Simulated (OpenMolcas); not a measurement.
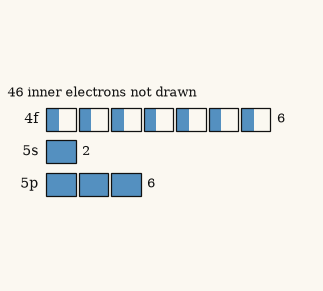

The outer shells of the leading configuration of the lowest level: a box for each of the 2l + 1 orbitals, shaded by the share of the shell that is filled, with the electron count at the right.

## Run report: Sm²⁺, multiconfigurational calculation (part 1 of 2)

- system: Sm²⁺, among 3 point charges of −1.5 e at 2.96 Å, trigonal planar (D3h), whose field is part of the energies.
- method: state-averaged CASSCF, active space 6 electrons in the shell 4f, basis ANO-RCC-VDZP, DKH2 scalar Hamiltonian, spin-orbit coupling by RASSI with atomic mean-field integrals (OpenMolcas)

**Input**
```
&GATEWAY
Coord
1

Sm 0.0 0.0 0.0
Basis=ANO-RCC-VDZP
Group=NoSym
NoMove
AngMom=0.0 0.0 0.0
AMFI
XField
3 Angstrom 0
2.960000 0.000000 0.000000 -1.500000
-1.480000 2.563435 0.000000 -1.500000
-1.480000 -2.563435 0.000000 -1.500000
&SEWARD
&RASSCF
FileOrb=start.orb
Symmetry=1
Spin=7
nActEl=6 0 0
Inactive=27
Ras2=7
CIRoot=7 7 1
SDav=7
CIMx=300
Iter=120 100
PrWF=0.3
OrbListing=Nothing
MaxOrb=0
>>> COPY $Project.JobIph JOB001
&RASSCF
FileOrb=start.orb
Symmetry=1
Spin=5
nActEl=6 0 0
Inactive=27
Ras2=7
CIRoot=140 140 1
SDav=140
CIMx=300
Iter=120 100
PrWF=0.3
OrbListing=Nothing
MaxOrb=0
CIOnly
>>> COPY $Project.JobIph JOB002
&RASSCF
FileOrb=start.orb
Symmetry=1
Spin=3
nActEl=6 0 0
Inactive=27
Ras2=7
CIRoot=162 162 1
SDav=588
CIMx=300
Iter=120 100
PrWF=0.3
OrbListing=Nothing
MaxOrb=0
CIOnly
>>> COPY $Project.JobIph JOB003
&RASSCF
FileOrb=start.orb
Symmetry=1
Spin=1
nActEl=6 0 0
Inactive=27
Ras2=7
CIRoot=162 162 1
SDav=490
CIMx=300
Iter=120 100
PrWF=0.3
OrbListing=Nothing
MaxOrb=0
CIOnly
>>> COPY $Project.JobIph JOB004
&RASSI
NrOfJobIphs=3 7 86 77
1 2 3 4 5 6 7
1 2 3 4 5 6 7 8 9 10 11 12 13 14 15 16 17 18 19 20 21 22 23 24 25 26 27
28 29 30 31 32 33 34 35 36 37 38 39 40 41 42 43 44 45 46 47 48 49 50 51
52 53 54 55 56 57 58 59 60 61 62 63 64 65 66 67 68 69 70 71 72 73 74 75
76 77 78 79 80 81 82 83 84 85 86
1 2 3 4 5 6 7 8 9 10 11 12 13 14 15 16 17 18 19 20 21 22 23 24 25 26 27
28 29 30 31 32 33 34 35 36 37 38 39 40 41 42 43 44 45 46 47 48 49 50 51
52 53 54 55 56 57 58 59 60 61 62 63 64 65 66 67 68 69 70 71 72 73 74 75
76 77
IphNames
JOB001
JOB002
JOB003
EJob
SpinOrbit
DIPRint=1.0
SOCoupling=1000.0
Subsets=2
Property=9
'ANGMOM' 1 'ANGMOM' 2 'ANGMOM' 3 'MLTPL  1' 1 'MLTPL  1' 2 'MLTPL  1' 3
'AMFI' 1 'AMFI' 2 'AMFI' 3
SOProperty=3
'ANGMOM' 1 'ANGMOM' 2 'ANGMOM' 3
```

The file start.orb holds starting orbitals from an earlier step. A driver script formed the levels outside the program, from RASSI's spin-orbit matrix and the active-space energies, averaged over the components of each term or state.

Hardware: 1 thread of Arm Neoverse V2, 24 GiB of memory available, shared host.

Command:
```bash
OMP_NUM_THREADS=1 MOLCAS_MEM=2252 MOLCAS_PROJECT=a pymolcas a.inp > a.log  # once for each step of the input, in one work folder
```

**The program's output (extracts)**
```
--- SEWARD ---
Basis set label: SM.ANO-RCC...7S6P4D2F1G.

      Electronic valence basis set:
      ------------------
      Associated Effective Charge  62.000000 au
      Associated Actual Charge     62.000000 au
      Nuclear Model: Point charge

      Shell  nPrim  nBasis  Cartesian Spherical Contaminant
         s      25       7        X
         p      22       6        X
         d      15       4                 X
         f      11       2                 X
         g       4       1                 X
                  Relativistic Douglas-Kroll-Hess integrals:
                    - DKH order of Hamiltonian: 2
                    - DKH order of Properties : 0
                  Atomic mean-field integrals
--- RASSCF ---
Wave function specifications:
      -----------------------------

      Number of closed shell electrons          54
      Number of electrons in active shells       6
      Max number of holes in RAS1 space          0
      Max nr of electrons in RAS3 space          0
      Number of inactive orbitals               27
      Number of active orbitals                  7
      Number of secondary orbitals              34
      Spin quantum number                      3.0
      State symmetry                             1
Orbital specifications:
      -----------------------

      Symmetry species                           1
                                                 a
      Frozen orbitals                            0
      Inactive orbitals                         27
      Active orbitals                            7
      RAS1 orbitals                              0
      RAS2 orbitals                              7
      RAS3 orbitals                              0
      Secondary orbitals                        34
      Deleted orbitals                           0
      Number of basis functions                 68
      Number of CSFs                             7
      Number of root(s) required                 7
      Iter CI   SX   CI       RASSCF       Energy    max ROT     max BLB   max BLB  Level Ln srch  Step   QN
          iter iter root      energy       change     param      element    value   shift minimum  type update
 Nr of preliminary CI iterations:   1
      Total energies have been shifted. Add               -10000.00 au
        1   1    8    0  -419.48144190    0.00E+00  -2.52E-02   27  42 1  6.90E-02*  0.66   0.00    SX    NO
        2   1    8    0  -419.48826008   -6.82E-03* -1.34E-02   18  42 1  3.63E-02*  0.56   0.00    SX    NO
        3   1    8    0  -419.48999761   -1.74E-03* -8.51E-03   27  42 1  2.04E-02*  0.62   0.00    SX    NO
        4   1    8    0  -419.49062311   -6.26E-04* -4.93E-03   18  42 1  1.29E-02*  0.59   0.00    SX    NO
        5   1    7    0  -419.49083688   -2.14E-04* -1.87E-03   23  52 1  7.70E-03*  0.61   0.63    QN   YES
        6   1    7    0  -419.49096121   -1.24E-04*  1.09E-03   25  47 1  1.24E-03*  0.60   1.06    QN   YES
        7   1    6    0  -419.49096611   -4.90E-06*  1.16E-03   25  47 1  6.23E-04*  0.60   2.07    LS   YES
        8   1    6    0  -419.49096789   -1.79E-06*  5.46E-04   27  42 1 -5.38E-04*  0.60   1.00    QN   YES
        9   1    6    0  -419.49096879   -9.00E-07*  2.54E-04   27  42 1 -1.51E-04*  0.60   1.47    LS   YES
       10   1    6    0  -419.49096889   -1.01E-07*  2.00E-04   25  37 1 -1.94E-04*  0.60   1.00    QN   YES
       11   1    5    0  -419.49096901   -1.20E-07*  2.30E-04   26  43 1  1.05E-04*  0.60   2.15    LS   YES
       12   1    5    0  -419.49096906   -4.79E-08* -2.49E-05   26  38 1  4.30E-05   0.60   1.00    QN   YES
       13   1    5    0  -419.49096907   -4.75E-09  -2.76E-05   26  38 1  2.27E-05   0.60   2.05    QN   YES
      Convergence after 13 iterations
       14   1    5    0  -419.49096907   -1.65E-09  -2.76E-05   24  45 1  2.47E-06   0.60   2.05    QN   YES
      Natural orbitals and occupation numbers for root  1
      sym 1:   0.000000   1.000000   1.000000   1.000000   1.000000   1.000000   1.000000
      Natural orbitals and occupation numbers for root  2
      sym 1:  -0.000000   1.000000   1.000000   1.000000   1.000000   1.000000   1.000000
      Natural orbitals and occupation numbers for root  3
      sym 1:   1.000000   0.000000   1.000000   1.000000   1.000000   1.000000   1.000000
::    RASSCF root number  1 Total energy: -10419.49414072
::    RASSCF root number  2 Total energy: -10419.49408955
::    RASSCF root number  3 Total energy: -10419.49078908
::    RASSCF root number  4 Total energy: -10419.49078908
::    RASSCF root number  5 Total energy: -10419.48916841
::    RASSCF root number  6 Total energy: -10419.48916841
::    RASSCF root number  7 Total energy: -10419.48863823
--- RASSCF ---
Wave function specifications:
      -----------------------------

      Number of closed shell electrons          54
      Number of electrons in active shells       6
      Max number of holes in RAS1 space          0
      Max nr of electrons in RAS3 space          0
      Number of inactive orbitals               27
      Number of active orbitals                  7
      Number of secondary orbitals              34
      Spin quantum number                      2.0
      State symmetry                             1
Orbital specifications:
      -----------------------

      Symmetry species                           1
                                                 a
      Frozen orbitals                            0
      Inactive orbitals                         27
      Active orbitals                            7
      RAS1 orbitals                              0
      RAS2 orbitals                              7
      RAS3 orbitals                              0
      Secondary orbitals                        34
      Deleted orbitals                           0
      Number of basis functions                 68
      Number of CSFs                           140
      Number of root(s) required               140
      Iter CI   SX   CI       RASSCF       Energy    max ROT     max BLB   max BLB  Level Ln srch  Step   QN
          iter iter root      energy       change     param      element    value   shift minimum  type update
 Nr of preliminary CI iterations:   1
        1   1    0    0-10419.29078313    0.00E+00   0.00E+00   31  56 1 -1.79E-02*  0.00   0.00    SX    NO
      Natural orbitals and occupation numbers for root  1
      sym 1:   0.766706   0.827867   0.904720   0.924042   0.904714   0.903413   0.768538
      Natural orbitals and occupation numbers for root  2
      sym 1:   0.766706   0.903413   0.904701   0.924042   0.904733   0.827867   0.768538
      Natural orbitals and occupation numbers for root  3
      sym 1:   0.925637   0.874969   0.793562   0.764781   0.817036   0.912200   0.911815
::    RASSCF root number  1 Total energy: -10419.39281643
::    RASSCF root number  2 Total energy: -10419.39281643
::    RASSCF root number  3 Total energy: -10419.39214591
::    RASSCF root number  4 Total energy: -10419.39214591
::    RASSCF root number  5 Total energy: -10419.39181967
::    RASSCF root number  6 Total energy: -10419.37815864
::    RASSCF root number  7 Total energy: -10419.37815864
::    RASSCF root number  8 Total energy: -10419.37815333
::    RASSCF root number  9 Total energy: -10419.37814705
::    RASSCF root number 10 Total energy: -10419.37812201
::    RASSCF root number 11 Total energy: -10419.37812201
::    RASSCF root number 12 Total energy: -10419.37811304
::    RASSCF root number 13 Total energy: -10419.37811304
::    RASSCF root number 14 Total energy: -10419.37809668
::    RASSCF root number 15 Total energy: -10419.37809668
::    RASSCF root number 16 Total energy: -10419.37808729
::    RASSCF root number 17 Total energy: -10419.37796379
::    RASSCF root number 18 Total energy: -10419.37796375
::    RASSCF root number 19 Total energy: -10419.37764203
::    RASSCF root number 20 Total energy: -10419.37764203
::    RASSCF root number 21 Total energy: -10419.37704870
::    RASSCF root number 22 Total energy: -10419.37704870
::    RASSCF root number 23 Total energy: -10419.37430974
::    RASSCF root number 24 Total energy: -10419.37430974
::    RASSCF root number 25 Total energy: -10419.37313329
::    RASSCF root number 26 Total energy: -10419.37311486
::    RASSCF root number 27 Total energy: -10419.37232397
::    RASSCF root number 28 Total energy: -10419.37232397
::    RASSCF root number 29 Total energy: -10419.37190760
::    RASSCF root number 30 Total energy: -10419.37190760
--- RASSCF ---
Wave function specifications:
      -----------------------------

      Number of closed shell electrons          54
      Number of electrons in active shells       6
      Max number of holes in RAS1 space          0
      Max nr of electrons in RAS3 space          0
      Number of inactive orbitals               27
      Number of active orbitals                  7
      Number of secondary orbitals              34
      Spin quantum number                      1.0
      State symmetry                             1
Orbital specifications:
      -----------------------

      Symmetry species                           1
                                                 a
      Frozen orbitals                            0
      Inactive orbitals                         27
      Active orbitals                            7
      RAS1 orbitals                              0
      RAS2 orbitals                              7
      RAS3 orbitals                              0
      Secondary orbitals                        34
      Deleted orbitals                           0
      Number of basis functions                 68
      Number of CSFs                           588
      Number of root(s) required               162
      Iter CI   SX   CI       RASSCF       Energy    max ROT     max BLB   max BLB  Level Ln srch  Step   QN
          iter iter root      energy       change     param      element    value   shift minimum  type update
 Nr of preliminary CI iterations:   1
        1   1    0    0-10419.28458481    0.00E+00   0.00E+00   31  56 1 -2.05E-02*  0.00   0.00    SX    NO
      Natural orbitals and occupation numbers for root  1
      sym 1:   0.838119   0.856771   0.868969   0.868132   0.868969   0.856771   0.842270
      Natural orbitals and occupation numbers for root  2
      sym 1:   0.827636   0.863498   0.872663   0.879881   0.861689   0.862992   0.831641
      Natural orbitals and occupation numbers for root  3
      sym 1:   0.827492   0.863472   0.861594   0.879882   0.872718   0.863017   0.831825
::    RASSCF root number  1 Total energy: -10419.30901701
::    RASSCF root number  2 Total energy: -10419.30894844
::    RASSCF root number  3 Total energy: -10419.30894844
::    RASSCF root number  4 Total energy: -10419.30502424
::    RASSCF root number  5 Total energy: -10419.30499796
::    RASSCF root number  6 Total energy: -10419.30499796
::    RASSCF root number  7 Total energy: -10419.30491826
::    RASSCF root number  8 Total energy: -10419.30491826
::    RASSCF root number  9 Total energy: -10419.30478779
::    RASSCF root number 10 Total energy: -10419.30477713
::    RASSCF root number 11 Total energy: -10419.30458681
::    RASSCF root number 12 Total energy: -10419.30458681
::    RASSCF root number 13 Total energy: -10419.30432675
::    RASSCF root number 14 Total energy: -10419.30432675
::    RASSCF root number 15 Total energy: -10419.30399757
::    RASSCF root number 16 Total energy: -10419.30399750
::    RASSCF root number 17 Total energy: -10419.30359621
::    RASSCF root number 18 Total energy: -10419.30359621
::    RASSCF root number 19 Total energy: -10419.30312376
::    RASSCF root number 20 Total energy: -10419.30312376
::    RASSCF root number 21 Total energy: -10419.30258842
::    RASSCF root number 22 Total energy: -10419.30258842
::    RASSCF root number 23 Total energy: -10419.30201013
::    RASSCF root number 24 Total energy: -10419.30201013
::    RASSCF root number 25 Total energy: -10419.30142588
::    RASSCF root number 26 Total energy: -10419.30142588
::    RASSCF root number 27 Total energy: -10419.30000412
::    RASSCF root number 28 Total energy: -10419.29999932
::    RASSCF root number 29 Total energy: -10419.29999932
::    RASSCF root number 30 Total energy: -10419.29997875
--- RASSCF ---
Wave function specifications:
      -----------------------------

      Number of closed shell electrons          54
      Number of electrons in active shells       6
      Max number of holes in RAS1 space          0
      Max nr of electrons in RAS3 space          0
      Number of inactive orbitals               27
      Number of active orbitals                  7
      Number of secondary orbitals              34
      Spin quantum number                      0.0
      State symmetry                             1
Orbital specifications:
      -----------------------

      Symmetry species                           1
                                                 a
      Frozen orbitals                            0
      Inactive orbitals                         27
      Active orbitals                            7
      RAS1 orbitals                              0
      RAS2 orbitals                              7
      RAS3 orbitals                              0
      Secondary orbitals                        34
      Deleted orbitals                           0
      Number of basis functions                 68
      Number of CSFs                           490
      Number of root(s) required               162
      Iter CI   SX   CI       RASSCF       Energy    max ROT     max BLB   max BLB  Level Ln srch  Step   QN
          iter iter root      energy       change     param      element    value   shift minimum  type update
 Nr of preliminary CI iterations:   1
        1   1    0    0-10419.23741012    0.00E+00   0.00E+00   31  56 1 -2.42E-02*  0.00   0.00    SX    NO
      Natural orbitals and occupation numbers for root  1
      sym 1:   0.841881   0.860400   0.861853   0.868301   0.861853   0.860400   0.845313
      Natural orbitals and occupation numbers for root  2
      sym 1:   0.605066   1.081973   0.749895   1.097206   0.749895   1.081973   0.633992
      Natural orbitals and occupation numbers for root  3
      sym 1:   0.453822   1.065108   0.793314   1.135365   0.996056   0.987710   0.568625
::    RASSCF root number  1 Total energy: -10419.27118230
::    RASSCF root number  2 Total energy: -10419.26867945
::    RASSCF root number  3 Total energy: -10419.26864249
::    RASSCF root number  4 Total energy: -10419.26864249
::    RASSCF root number  5 Total energy: -10419.26853263
::    RASSCF root number  6 Total energy: -10419.26853263
::    RASSCF root number  7 Total energy: -10419.26836671
::    RASSCF root number  8 Total energy: -10419.26833642
::    RASSCF root number  9 Total energy: -10419.26810431
::    RASSCF root number 10 Total energy: -10419.26810431
::    RASSCF root number 11 Total energy: -10419.26779713
::    RASSCF root number 12 Total energy: -10419.26779713
::    RASSCF root number 13 Total energy: -10419.26743574
::    RASSCF root number 14 Total energy: -10419.26743551
::    RASSCF root number 15 Total energy: -10419.26702750
::    RASSCF root number 16 Total energy: -10419.26702750
::    RASSCF root number 17 Total energy: -10419.26658115
::    RASSCF root number 18 Total energy: -10419.26658115
::    RASSCF root number 19 Total energy: -10419.26610478
::    RASSCF root number 20 Total energy: -10419.26610478
::    RASSCF root number 21 Total energy: -10419.26560404
::    RASSCF root number 22 Total energy: -10419.26560404
::    RASSCF root number 23 Total energy: -10419.26507806
::    RASSCF root number 24 Total energy: -10419.26507806
::    RASSCF root number 25 Total energy: -10419.26451509
::    RASSCF root number 26 Total energy: -10419.26451509
::    RASSCF root number 27 Total energy: -10419.26221241
::    RASSCF root number 28 Total energy: -10419.26220646
::    RASSCF root number 29 Total energy: -10419.26220646
::    RASSCF root number 30 Total energy: -10419.26218771
```

(Continued in part 2.) Outcome of the run: converged.

Run time: the OpenMolcas run behind this needed 91 s of wall time on one thread of Arm Neoverse V2. The machine was shared with other jobs.
